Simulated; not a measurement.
The input:

```
crystal:
  lattice:
    - [4.076141, 0.0, 0.0]
    - [0.0, 4.076141, 0.0]
    - [0.0, 0.0, 4.076141]
  atoms:
    - { symbol: Rh, position: [0.0, 0.5, 0.5] }
    - { symbol: Rh, position: [0.5, 0.0, 0.5] }
    - { symbol: Rh, position: [0.5, 0.5, 0.0] }
    - { symbol: Ce, position: [0.0, 0.0, 0.0] }
kpoints:
  mp_grid: { grid: [5, 5, 5], shift: [0.0, 0.0, 0.0] }
  band_path:
    path:
      - [0.0, 0.0, 0.0]
      - [0.0, 0.5, 0.0]
      - [0.5, 0.5, 0.0]
      - [0.0, 0.0, 0.0]
      - [0.5, 0.5, 0.5]
      - [0.0, 0.5, 0.0]
    npoints: 10
magnetization:
  spin_polarized: false
scf:
  occupations: { method: fermi_dirac }
  lower_state_search: "off"
  max_iter: 200
hamiltonian:
  pseudopotentials: { kind: paw }
  xc: { exchange: { pbe: 0.26, slater: 0.74 }, correlation: pbesol }
basis:
  ecutwfc: 420
  fft_grid_basis: typed
output:
  forces: true
  stress: true
  eigenvalues: true
  bader: true
  populations: true
  elf: true
  write_potential: true
  volumetric_format: npy
  dos:
    e_range: [-12, 8]
    de: 0.05
    projected: { site_lists: { Ce: [Ce], Rh: [Rh] } }
checkpoint:
  read: saved_state
```

What will the density of states look like?

It is a metal. The density of states at the Fermi level is about 4.2 per eV and cell (mean within 0.25 eV), or 1.1 per atom. By projected weight, the states within 0.3 eV of the Fermi level are Rh 4d (65 %). Over the range shown, the centre of the Ce 4f weight lies 0.9 eV above the Fermi level, and about 10 % of the shell is filled.

The cell is at −19 GPa in this functional.

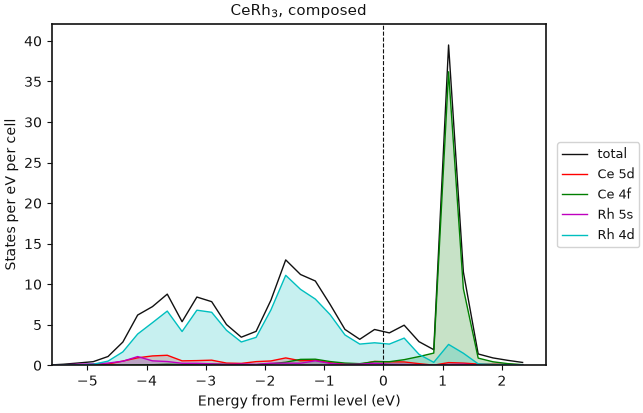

Density of states. Energies are counted from the Fermi level. The partial curves are projected on Löwdin-orthogonalised atomic shells.

Cost: the run behind this (4 atoms in its input) took 18 s (wall time) on one thread (processor not recorded). The program was a development build.
